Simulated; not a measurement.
# Al12Ru16O: geometry relaxation (part 1 of 3)

- system: Al12Ru16O (slab, 29 atoms in the cell)
- method: DFT PBE+D3(BJ), scalar-relativistic, plane waves, PAW, no spin polarisation

The structure derives from an entry of the Crystallography Open Database. The input holds or restrains some coordinates. Forces given for the steps count only the free coordinates. It belongs to a series of runs on one base structure; here: O put at a bridge Ru-Ru site. Figures and captions count atoms from 1; the log counts them from 0 in places.

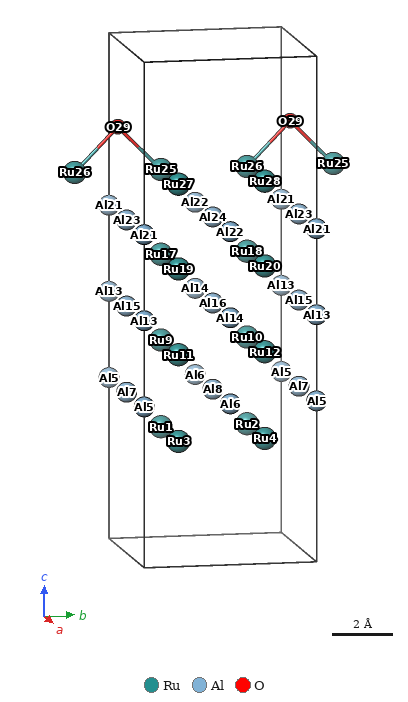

Fig. 1: The starting structure (ball-and-stick view of the cell of the calculation, with the vacuum cut short, seen slightly off an axis; atoms are numbered from 1 in the order of the input). An atom can appear more than once, as a periodic image.

### Input file
```yaml
crystal:
  lattice:
    - [5.9471749286, 0.0, 0.0]
    - [0.0, 5.9471749286, 0.0]
    - [0.0, 0.0, 27.9207623929]
  atoms:
    - { symbol: Ru, position: [0.25, 0.25, 0.3044329478] }
    - { symbol: Ru, position: [0.25, 0.75, 0.3044329478] }
    - { symbol: Ru, position: [0.75, 0.25, 0.3044329478] }
    - { symbol: Ru, position: [0.75, 0.75, 0.3044329478] }
    - { symbol: Al, position: [0.0, 0.0, 0.3576834183] }
    - { symbol: Al, position: [0.0, 0.5, 0.3576834183] }
    - { symbol: Al, position: [0.5, 0.0, 0.3576834183] }
    - { symbol: Al, position: [0.5, 0.5, 0.3576834183] }
    - { symbol: Ru, position: [0.25, 0.25, 0.4109338886] }
    - { symbol: Ru, position: [0.25, 0.75, 0.4109338886] }
    - { symbol: Ru, position: [0.75, 0.25, 0.4109338886] }
    - { symbol: Ru, position: [0.75, 0.75, 0.4109338886] }
    - { symbol: Al, position: [0.0, 0.0, 0.4635438024] }
    - { symbol: Al, position: [0.0, 0.5, 0.4635438024] }
    - { symbol: Al, position: [0.5, 0.0, 0.4635438024] }
    - { symbol: Al, position: [0.5, 0.5, 0.4635438024] }
    - { symbol: Ru, position: [0.25, 0.25, 0.5163561452] }
    - { symbol: Ru, position: [0.25, 0.75, 0.5163561452] }
    - { symbol: Ru, position: [0.75, 0.25, 0.5163561452] }
    - { symbol: Ru, position: [0.75, 0.75, 0.5163561452] }
    - { symbol: Al, position: [0.0, 0.0, 0.569334165] }
    - { symbol: Al, position: [0.0, 0.5, 0.569334165] }
    - { symbol: Al, position: [0.5, 0.0, 0.569334165] }
    - { symbol: Al, position: [0.5, 0.5, 0.569334165] }
    - { symbol: Ru, position: [0.25, 0.25, 0.6204801367] }
    - { symbol: Ru, position: [0.25, 0.75, 0.6204801367] }
    - { symbol: Ru, position: [0.75, 0.25, 0.6204801367] }
    - { symbol: Ru, position: [0.75, 0.75, 0.6204801367] }
    - { symbol: O, position: [0.25, 1.0, 0.6749199109] }
basis:
  ecutwfc: 420
kpoints:
  mp_grid: { grid: [5, 5, 1] }
hamiltonian:
  xc: pbe
  dispersion: d3bj
scf:
  occupations: { method: gaussian, width: 0.1 }
output:
  forces: true
  eigenvalues: true
  write_density: true
  write_potential: true
  elf: true
  volumetric_format: npy
relax:
  adjacent_minimum: "off"
  f_tol: 0.03
  max_steps: 70
  constraints: [{ sites: [0, 1, 2, 3, 4, 5, 6, 7, 8, 9, 10, 11] }]
efield:
  axis: 3
  dipole_correction: true
  ramp_width: 0.04
```

Run on 4 threads of AMD EPYC (Zen 3), 32 GiB of memory available, shared host.

Launched with:
```bash
dft run input.yaml --threads 4 --pin off --max-ram 10240MiB --backend cpu --events-out ev --progress --plain --runs-dir out
```

### The program's output
```
Engine: dft, x86_64-unknown-linux-gnu
Pseudopotentials: kind: paw
Pseudopotential: Ru, paw, valence charge 16, recommended cutoff 420 eV (normal), Ru.paw
Pseudopotential: Al, paw, valence charge 3, recommended cutoff 420 eV (normal), Al.paw
Pseudopotential: O, paw, valence charge 6, recommended cutoff 420 eV (normal), O.paw
Functional definition: PBE
  parameter kappa = 0.804
  parameter beta = 0.06672455060314922
  exchange = pbe_x(kappa = kappa, mu = beta*pi^2/3)
  correlation = pbe_c(beta = beta)
Crystal: 29 atoms, lattice volume = 987.526 Å³
Basis set: ecut = 420 eV, 19221 PW (Γ), exchange–correlation on 80×80×384 points (8 copies of the dense FFT grid, shifted against one another)
Bands: 179, of which v1, the nominal top of the filled ones, is band 149 counted from 1 (148 counted from 0)
Symmetry: 4 space group operations
Space group: Pmm2 (ITA 25), of the structure as read, at distance tolerance 1.0e-4 Å
k-points: 9 of 25
Non-local potential: Ru, projectors of the file, l = 0: 3, l = 1: 2, l = 2: 2, l = 3: 1
Non-local potential: Al, projectors of the file, l = 0: 2, l = 1: 2, l = 2: 1
Non-local potential: O, projectors of the file, l = 0: 2, l = 1: 2, l = 2: 1
PAW form: soft (Blöchl's): semilocal exchange-correlation on the pseudo side does not see the compensation charge
PAW one-centre angular grid: Ru, 590 points (default); XC on 64 Gauss nodes
PAW one-centre angular grid: Al, 110 points (default); XC on 64 Gauss nodes
PAW one-centre angular grid: O, 110 points (default); XC on 64 Gauss nodes
Initial density: superposition of atomic densities (neutral atoms: chi_scale 0, normalization atom), corrected by the library's trained network
Initial wavefunctions: pseudopotential atomic-orbital guess
Functional: x = pbe(κ = 0.804, μ = 0.2195149727645171), c = pbe(β = 0.06672455060314922)
SCF iter   1: F=—  HF=-101087.956215 eV  |F-HF|=—  |Δ(HF+E_count)|=         —  Δρ=9.11e-3  dr2=1.01e1  ethr=1.77e-3  p=-0.257 e·Å  D=-4.70e-2 V/Å  ΔV_dip=1.31 eV  dr2_dipole=4.18e0  V_vac-E_F(+/−)=5.56/4.24 eV  ⟨swp⟩=9.8  Hψ=7910  notcnv=0  defer=16
efield: sawtooth ramp at fractional position 0.9697 (placed from the atoms, in the widest stretch of the axis that holds none; the zero of the levels goes with the place), width 0.0400; the density the first Hamiltonian is built on has a dipole p = -0.257 e·Å; the dipole correction subtracts the counter field D = -4.70e-2 V/Å, which shifts the + side's vacuum level by +1.31 eV against the − side's; the planar-averaged density in the ramp window peaks in size at 3.9e-5 e/Å³
preconditioner: auto → LDOS  [metal: Δε(μ)=0.018 eV  Ē_g=4.941 eV  σ=0.100 eV  W_gap=0.10  n_scr=174 (ndim 8)  ℏωp=15.4 eV  f_vac=0.550  D(μ)=30.08/eV (n_scr^D=200)  β→1.0]
SCF iter   2: F=—  HF=-101087.839462 eV  |F-HF|=—  |Δ(HF+E_count)|=   1.17e-1  Δρ=3.58e-3  dr2=3.84e-1  ethr=1.77e-3  p=-0.208 e·Å  D=-3.81e-2 V/Å  ΔV_dip=1.06 eV  dr2_dipole=1.74e-1  V_vac-E_F(+/−)=5.49/4.42 eV  ⟨swp⟩=2.0  Hψ=1931  notcnv=0  defer=90
SCF iter   3: F=—  HF=-101087.840431 eV  |F-HF|=—  |Δ(HF+E_count)|=   9.69e-4  Δρ=1.44e-3  dr2=5.04e-2  ethr=1.29e-4  p=-0.226 e·Å  D=-4.14e-2 V/Å  ΔV_dip=1.16 eV  dr2_dipole=8.47e-3  V_vac-E_F(+/−)=5.50/4.34 eV  ⟨swp⟩=2.0  Hψ=2023  notcnv=0  defer=157
SCF iter   4: F=—  HF=-101087.838747 eV  |F-HF|=—  |Δ(HF+E_count)|=   1.68e-3  Δρ=7.26e-4  dr2=6.96e-3  ethr=1.69e-5  p=-0.220 e·Å  D=-4.02e-2 V/Å  ΔV_dip=1.12 eV  dr2_dipole=1.25e-4  V_vac-E_F(+/−)=5.51/4.38 eV  ⟨swp⟩=2.0  Hψ=2149  notcnv=0  defer=157
SCF iter   5: F=—  HF=-101087.839460 eV  |F-HF|=—  |Δ(HF+E_count)|=   7.13e-4  Δρ=4.39e-4  dr2=2.60e-3  ethr=2.33e-6  p=-0.221 e·Å  D=-4.04e-2 V/Å  ΔV_dip=1.13 eV  dr2_dipole=9.52e-5  V_vac-E_F(+/−)=5.51/4.38 eV  ⟨swp⟩=2.0  Hψ=2203  notcnv=0  defer=69
SCF iter   6: F=—  HF=-101087.840580 eV  |F-HF|=—  |Δ(HF+E_count)|=   1.12e-3  Δρ=1.65e-4  dr2=3.47e-4  ethr=8.73e-7  p=-0.220 e·Å  D=-4.04e-2 V/Å  ΔV_dip=1.13 eV  dr2_dipole=8.32e-6  V_vac-E_F(+/−)=5.52/4.39 eV  ⟨swp⟩=2.0  Hψ=2030  notcnv=0  defer=69
SCF iter   7: F=—  HF=-101087.840830 eV  |F-HF|=—  |Δ(HF+E_count)|=   2.50e-4  Δρ=4.98e-5  dr2=3.36e-5  ethr=1.17e-7  p=-0.220 e·Å  D=-4.04e-2 V/Å  ΔV_dip=1.13 eV  dr2_dipole=7.58e-6  V_vac-E_F(+/−)=5.52/4.39 eV  ⟨swp⟩=2.0  Hψ=2179  notcnv=0  defer=69
SCF iter   8: F=-101087.840887 eV  HF=-101087.840886 eV  |F-HF|=6.05e-7  |Δ(HF+E_count)|=   5.63e-5  Δρ=1.47e-5  dr2=3.92e-6  ethr=7.55e-9  p=-0.221 e·Å  D=-4.04e-2 V/Å  ΔV_dip=1.13 eV  dr2_dipole=8.03e-8  V_vac-E_F(+/−)=5.52/4.39 eV  ⟨swp⟩=28.1  Hψ=17278  notcnv=0
SCF 1 converged in 8 iterations: F = -101087.840887 eV  dr2 = 3.92e-6
  Residual-converged pass: ⟨swp⟩=1.0  Hψ=1647  notcnv=0  max |occ|·‖R‖ = 6.9e-9 eV (tolerance 1.0e-8 eV)  dr2=3.92e-6  dr2_onsite=8.59e-8  max |Δocc| = 4.2e-11
  greatest PAW one-centre occupation: 0.999 electrons in one spin orbital (limit 2), on the Ru atom at site 27 (counted from 0), in its partial waves of l = 0
relax step   1: F+E_penalty+E_count = -101087.84088655 eV  Δ(F+E_penalty+E_count) = +0.000e0 eV  max|allowed force component| = 3.487e0 eV/Å  Δτ_max = 0.0000 Å  (8 SCF iters, dr2 threshold 2.25e-5 eV, accepted)
Initial density: handed on by an earlier stage of this run
Initial wavefunctions: those handed on with the density
iter 1 solved again at ethr=4.36e-4 eV; its pass at ethr=3.10e-3 eV (dr2=1.30e0 eV) is discarded
SCF iter   1: F=—  HF=-101088.588190 eV  |F-HF|=—  |Δ(HF+E_count)|=         —  Δρ=6.53e-3  dr2=1.16e0  ethr=4.36e-4  p=-0.221 e·Å  D=-4.04e-2 V/Å  ΔV_dip=1.13 eV  dr2_dipole=4.53e-1  V_vac-E_F(+/−)=5.49/4.37 eV  ⟨swp⟩=2.2  Hψ=5375  notcnv=0  defer=142
efield: sawtooth ramp at fractional position 0.9697 (handed on by an earlier solve), width 0.0400; the density the first Hamiltonian is built on has a dipole p = -0.221 e·Å; the dipole correction subtracts the counter field D = -4.04e-2 V/Å, which shifts the + side's vacuum level by +1.13 eV against the − side's; the planar-averaged density in the ramp window peaks in size at 1.5e-6 e/Å³
preconditioner: auto → LDOS  [metal: Δε(μ)=0.023 eV  Ē_g=5.013 eV  σ=0.100 eV  W_gap=0.13  n_scr=174 (ndim 8)  ℏωp=15.4 eV  f_vac=0.550  D(μ)=27.88/eV (n_scr^D=176)  β→1.0]
SCF iter   2: F=—  HF=-101088.506358 eV  |F-HF|=—  |Δ(HF+E_count)|=   8.18e-2  Δρ=3.35e-3  dr2=8.04e-2  ethr=3.90e-4  p=-0.123 e·Å  D=-2.24e-2 V/Å  ΔV_dip=0.63 eV  dr2_dipole=7.98e-3  V_vac-E_F(+/−)=5.01/4.39 eV  ⟨swp⟩=2.2  Hψ=2787  notcnv=0  defer=142
SCF iter   3: F=—  HF=-101088.499585 eV  |F-HF|=—  |Δ(HF+E_count)|=   6.77e-3  Δρ=1.16e-3  dr2=1.92e-2  ethr=2.70e-5  p=-0.136 e·Å  D=-2.50e-2 V/Å  ΔV_dip=0.70 eV  dr2_dipole=6.51e-7  V_vac-E_F(+/−)=5.08/4.38 eV  ⟨swp⟩=3.0  Hψ=3496  notcnv=0  defer=141
SCF iter   4: F=—  HF=-101088.496199 eV  |F-HF|=—  |Δ(HF+E_count)|=   3.39e-3  Δρ=3.02e-4  dr2=1.56e-3  ethr=6.44e-6  p=-0.132 e·Å  D=-2.41e-2 V/Å  ΔV_dip=0.67 eV  dr2_dipole=6.48e-5  V_vac-E_F(+/−)=5.06/4.38 eV  ⟨swp⟩=2.8  Hψ=2943  notcnv=0  defer=141
SCF iter   5: F=—  HF=-101088.496575 eV  |F-HF|=—  |Δ(HF+E_count)|=   3.77e-4  Δρ=1.39e-4  dr2=2.77e-4  ethr=5.23e-7  p=-0.130 e·Å  D=-2.38e-2 V/Å  ΔV_dip=0.66 eV  dr2_dipole=2.77e-6  V_vac-E_F(+/−)=5.05/4.38 eV  ⟨swp⟩=2.7  Hψ=2762  notcnv=0  defer=141
SCF iter   6: F=—  HF=-101088.496784 eV  |F-HF|=—  |Δ(HF+E_count)|=   2.09e-4  Δρ=6.24e-5  dr2=4.39e-5  ethr=9.29e-8  p=-0.129 e·Å  D=-2.36e-2 V/Å  ΔV_dip=0.66 eV  dr2_dipole=4.59e-7  V_vac-E_F(+/−)=5.04/4.38 eV  ⟨swp⟩=2.0  Hψ=2196  notcnv=0  defer=141
SCF iter   7: F=-101088.496857 eV  HF=-101088.496841 eV  |F-HF|=1.58e-5  |Δ(HF+E_count)|=   5.69e-5  Δρ=2.86e-5  dr2=1.04e-5  ethr=1.47e-8  p=-0.129 e·Å  D=-2.36e-2 V/Å  ΔV_dip=0.66 eV  dr2_dipole=2.11e-8  V_vac-E_F(+/−)=5.04/4.38 eV  ⟨swp⟩=26.9  Hψ=17432  notcnv=0
SCF 2 converged in 7 iterations: F = -101088.496857 eV  dr2 = 1.04e-5
relax step   2: F+E_penalty+E_count = -101088.49685707 eV  Δ(F+E_penalty+E_count) = -6.560e-1 eV  max|allowed force component| = 1.122e0 eV/Å  Δτ_max = 0.1957 Å  (7 SCF iters, dr2 threshold 1.00e-4 eV, accepted)
SCF iter   1: F=—  HF=-101088.662620 eV  |F-HF|=—  |Δ(HF+E_count)|=         —  Δρ=5.16e-3  dr2=2.25e0  ethr=1.17e-3  p=-0.129 e·Å  D=-2.36e-2 V/Å  ΔV_dip=0.66 eV  dr2_dipole=9.51e-1  V_vac-E_F(+/−)=5.02/4.36 eV  ⟨swp⟩=3.0  Hψ=2939  notcnv=0  defer=146
efield: sawtooth ramp at fractional position 0.9697 (handed on by an earlier solve), width 0.0400; the density the first Hamiltonian is built on has a dipole p = -0.129 e·Å; the dipole correction subtracts the counter field D = -2.36e-2 V/Å, which shifts the + side's vacuum level by +0.66 eV against the − side's; the planar-averaged density in the ramp window peaks in size at 1.9e-6 e/Å³
preconditioner: auto → LDOS  [metal: Δε(μ)=0.010 eV  Ē_g=5.060 eV  σ=0.100 eV  W_gap=0.06  n_scr=174 (ndim 8)  ℏωp=15.4 eV  f_vac=0.551  D(μ)=26.92/eV (n_scr^D=174)  β→1.0]
SCF iter   2: F=—  HF=-101088.610930 eV  |F-HF|=—  |Δ(HF+E_count)|=   5.17e-2  Δρ=2.22e-3  dr2=5.80e-2  ethr=7.56e-4  p=-0.088 e·Å  D=-1.61e-2 V/Å  ΔV_dip=0.45 eV  dr2_dipole=7.69e-3  V_vac-E_F(+/−)=4.83/4.38 eV  ⟨swp⟩=2.3  Hψ=1916  notcnv=0  defer=144
SCF iter   3: F=—  HF=-101088.610479 eV  |F-HF|=—  |Δ(HF+E_count)|=   4.51e-4  Δρ=9.49e-4  dr2=1.85e-2  ethr=1.95e-5  p=-0.094 e·Å  D=-1.72e-2 V/Å  ΔV_dip=0.48 eV  dr2_dipole=3.80e-5  V_vac-E_F(+/−)=4.86/4.38 eV  ⟨swp⟩=3.0  Hψ=3457  notcnv=0  defer=144
SCF iter   4: F=—  HF=-101088.606886 eV  |F-HF|=—  |Δ(HF+E_count)|=   3.59e-3  Δρ=2.06e-4  dr2=7.09e-4  ethr=6.22e-6  p=-0.091 e·Å  D=-1.67e-2 V/Å  ΔV_dip=0.47 eV  dr2_dipole=3.03e-5  V_vac-E_F(+/−)=4.85/4.38 eV  ⟨swp⟩=2.3  Hψ=2504  notcnv=0  defer=142
SCF iter   5: F=—  HF=-101088.607073 eV  |F-HF|=—  |Δ(HF+E_count)|=   1.86e-4  Δρ=7.40e-5  dr2=8.24e-5  ethr=2.38e-7  p=-0.091 e·Å  D=-1.67e-2 V/Å  ΔV_dip=0.47 eV  dr2_dipole=4.58e-6  V_vac-E_F(+/−)=4.85/4.38 eV  ⟨swp⟩=3.0  Hψ=3004  notcnv=0  defer=141
SCF iter   6: F=—  HF=-101088.607200 eV  |F-HF|=—  |Δ(HF+E_count)|=   1.27e-4  Δρ=2.34e-5  dr2=7.41e-6  ethr=2.64e-8  p=-0.091 e·Å  D=-1.66e-2 V/Å  ΔV_dip=0.46 eV  dr2_dipole=1.01e-8  V_vac-E_F(+/−)=4.84/4.38 eV  ⟨swp⟩=25.6  Hψ=19443  notcnv=0
SCF iter   7: F=-101088.607216 eV  HF=-101088.607212 eV  |F-HF|=4.12e-6  |Δ(HF+E_count)|=   1.21e-5  Δρ=9.50e-6  dr2=1.15e-6  ethr=2.49e-9  p=-0.090 e·Å  D=-1.66e-2 V/Å  ΔV_dip=0.46 eV  dr2_dipole=4.46e-8  V_vac-E_F(+/−)=4.84/4.38 eV  ⟨swp⟩=15.0  Hψ=15084  notcnv=0
SCF 3 converged in 7 iterations: F = -101088.607216 eV  dr2 = 1.15e-6
  greatest PAW one-centre occupation: 0.999 electrons in one spin orbital (limit 2), on the Ru atom at site 26 (counted from 0), in its partial waves of l = 0
relax step   3: F+E_penalty+E_count = -101088.60721609 eV  Δ(F+E_penalty+E_count) = -1.104e-1 eV  max|allowed force component| = 4.547e-1 eV/Å  Δτ_max = 0.0620 Å  (7 SCF iters, dr2 threshold 7.88e-5 eV, accepted)
SCF iter   1: F=—  HF=-101088.620452 eV  |F-HF|=—  |Δ(HF+E_count)|=         —  Δρ=1.46e-3  dr2=4.51e-2  ethr=1.56e-3  p=-0.090 e·Å  D=-1.66e-2 V/Å  ΔV_dip=0.46 eV  dr2_dipole=1.51e-2  V_vac-E_F(+/−)=4.84/4.38 eV  ⟨swp⟩=2.0  Hψ=2023  notcnv=0  defer=121
efield: sawtooth ramp at fractional position 0.9697 (handed on by an earlier solve), width 0.0400; the density the first Hamiltonian is built on has a dipole p = -0.090 e·Å; the dipole correction subtracts the counter field D = -1.66e-2 V/Å, which shifts the + side's vacuum level by +0.46 eV against the − side's; the planar-averaged density in the ramp window peaks in size at 1.8e-6 e/Å³
preconditioner: auto → LDOS  [metal: Δε(μ)=0.024 eV  Ē_g=5.054 eV  σ=0.100 eV  W_gap=0.13  n_scr=174 (ndim 8)  ℏωp=15.4 eV  f_vac=0.551  D(μ)=28.11/eV (n_scr^D=176)  β→1.0]
SCF iter   2: F=—  HF=-101088.618868 eV  |F-HF|=—  |Δ(HF+E_count)|=   1.58e-3  Δρ=5.99e-4  dr2=3.54e-3  ethr=1.51e-5  p=-0.101 e·Å  D=-1.84e-2 V/Å  ΔV_dip=0.51 eV  dr2_dipole=1.73e-4  V_vac-E_F(+/−)=4.89/4.38 eV  ⟨swp⟩=2.2  Hψ=2615  notcnv=0  defer=127
SCF iter   3: F=—  HF=-101088.618262 eV  |F-HF|=—  |Δ(HF+E_count)|=   6.06e-4  Δρ=2.49e-4  dr2=1.72e-3  ethr=1.19e-6  p=-0.097 e·Å  D=-1.78e-2 V/Å  ΔV_dip=0.50 eV  dr2_dipole=1.89e-4  V_vac-E_F(+/−)=4.88/4.38 eV  ⟨swp⟩=2.6  Hψ=2849  notcnv=0  defer=127
SCF iter   4: F=—  HF=-101088.618004 eV  |F-HF|=—  |Δ(HF+E_count)|=   2.58e-4  Δρ=8.06e-5  dr2=1.62e-4  ethr=5.78e-7  p=-0.098 e·Å  D=-1.80e-2 V/Å  ΔV_dip=0.50 eV  dr2_dipole=5.13e-5  V_vac-E_F(+/−)=4.88/4.38 eV  ⟨swp⟩=2.6  Hψ=2514  notcnv=0  defer=127
SCF iter   5: F=-101088.618015 eV  HF=-101088.618012 eV  |F-HF|=2.42e-6  |Δ(HF+E_count)|=   8.35e-6  Δρ=2.92e-5  dr2=1.70e-5  ethr=7.19e-9  p=-0.099 e·Å  D=-1.81e-2 V/Å  ΔV_dip=0.50 eV  dr2_dipole=2.75e-6  V_vac-E_F(+/−)=4.88/4.38 eV  ⟨swp⟩=22.2  Hψ=18389  notcnv=0
SCF 4 converged in 5 iterations: F = -101088.618015 eV  dr2 = 1.70e-5
relax step   4: F+E_penalty+E_count = -101088.61801475 eV  Δ(F+E_penalty+E_count) = -1.080e-2 eV  max|allowed force component| = 6.046e-2 eV/Å  Δτ_max = 0.0425 Å  (5 SCF iters, dr2 threshold 2.14e-5 eV, accepted)
SCF iter   1: F=—  HF=-101088.620472 eV  |F-HF|=—  |Δ(HF+E_count)|=         —  Δρ=8.37e-4  dr2=1.85e-2  ethr=4.39e-5  p=-0.099 e·Å  D=-1.81e-2 V/Å  ΔV_dip=0.50 eV  dr2_dipole=5.61e-3  V_vac-E_F(+/−)=4.88/4.38 eV  ⟨swp⟩=2.0  Hψ=2733  notcnv=0  defer=102
efield: sawtooth ramp at fractional position 0.9697 (handed on by an earlier solve), width 0.0400; the density the first Hamiltonian is built on has a dipole p = -0.099 e·Å; the dipole correction subtracts the counter field D = -1.81e-2 V/Å, which shifts the + side's vacuum level by +0.50 eV against the − side's; the planar-averaged density in the ramp window peaks in size at 1.9e-6 e/Å³
preconditioner: auto → LDOS  [metal: Δε(μ)=0.025 eV  Ē_g=5.060 eV  σ=0.100 eV  W_gap=0.14  n_scr=174 (ndim 8)  ℏωp=15.4 eV  f_vac=0.551  D(μ)=28.21/eV (n_scr^D=176)  β→1.0]
SCF iter   2: F=—  HF=-101088.619947 eV  |F-HF|=—  |Δ(HF+E_count)|=   5.25e-4  Δρ=4.83e-4  dr2=2.42e-3  ethr=6.19e-6  p=-0.098 e·Å  D=-1.80e-2 V/Å  ΔV_dip=0.50 eV  dr2_dipole=1.29e-5  V_vac-E_F(+/−)=4.88/4.38 eV  ⟨swp⟩=2.0  Hψ=3030  notcnv=0  defer=103
SCF iter   3: F=—  HF=-101088.619592 eV  |F-HF|=—  |Δ(HF+E_count)|=   3.55e-4  Δρ=1.92e-4  dr2=8.68e-4  ethr=8.11e-7  p=-0.099 e·Å  D=-1.81e-2 V/Å  ΔV_dip=0.50 eV  dr2_dipole=5.98e-5  V_vac-E_F(+/−)=4.88/4.38 eV  ⟨swp⟩=3.0  Hψ=3138  notcnv=0  defer=103
SCF iter   4: F=—  HF=-101088.619425 eV  |F-HF|=—  |Δ(HF+E_count)|=   1.67e-4  Δρ=5.86e-5  dr2=5.23e-5  ethr=2.91e-7  p=-0.099 e·Å  D=-1.81e-2 V/Å  ΔV_dip=0.50 eV  dr2_dipole=9.93e-6  V_vac-E_F(+/−)=4.88/4.38 eV  ⟨swp⟩=2.7  Hψ=2457  notcnv=0  defer=103
SCF iter   5: F=—  HF=-101088.619054 eV  |F-HF|=—  |Δ(HF+E_count)|=   3.71e-4  Δρ=1.68e-5  dr2=5.10e-6  ethr=1.75e-8  p=-0.099 e·Å  D=-1.81e-2 V/Å  ΔV_dip=0.51 eV  dr2_dipole=3.89e-7  V_vac-E_F(+/−)=4.88/4.38 eV  ⟨swp⟩=2.0  Hψ=2669  notcnv=0  defer=103
SCF iter   6: F=—  HF=-101088.619059 eV  |F-HF|=—  |Δ(HF+E_count)|=   4.81e-6  Δρ=6.26e-6  dr2=5.78e-7  ethr=1.71e-9  p=-0.099 e·Å  D=-1.81e-2 V/Å  ΔV_dip=0.51 eV  dr2_dipole=4.71e-8  V_vac-E_F(+/−)=4.88/4.38 eV  ⟨swp⟩=2.0  Hψ=2459  notcnv=0  defer=103
SCF iter   7: F=-101088.619061 eV  HF=-101088.619061 eV  |F-HF|=2.49e-7  |Δ(HF+E_count)|=   1.37e-6  Δρ=2.09e-6  dr2=6.91e-8  ethr=3.36e-11  p=-0.099 e·Å  D=-1.81e-2 V/Å  ΔV_dip=0.51 eV  dr2_dipole=1.69e-9  V_vac-E_F(+/−)=4.88/4.38 eV  ⟨swp⟩=21.1  Hψ=14942  notcnv=0
SCF 5 converged in 7 iterations: F = -101088.619061 eV  dr2 = 6.91e-8
relax step   5: F+E_penalty+E_count = -101088.61906085 eV  Δ(F+E_penalty+E_count) = -1.046e-3 eV  max|allowed force component| = 2.612e-2 eV/Å  Δτ_max = 0.0147 Å  (7 SCF iters, accepted)
```

Cost: the PBE+D3(BJ) relaxation behind this (29 atoms in its input) took 5.2 min of wall time on 4 threads of AMD EPYC 7R43 (Zen 3). The machine was shared with other jobs. The program was a development build.
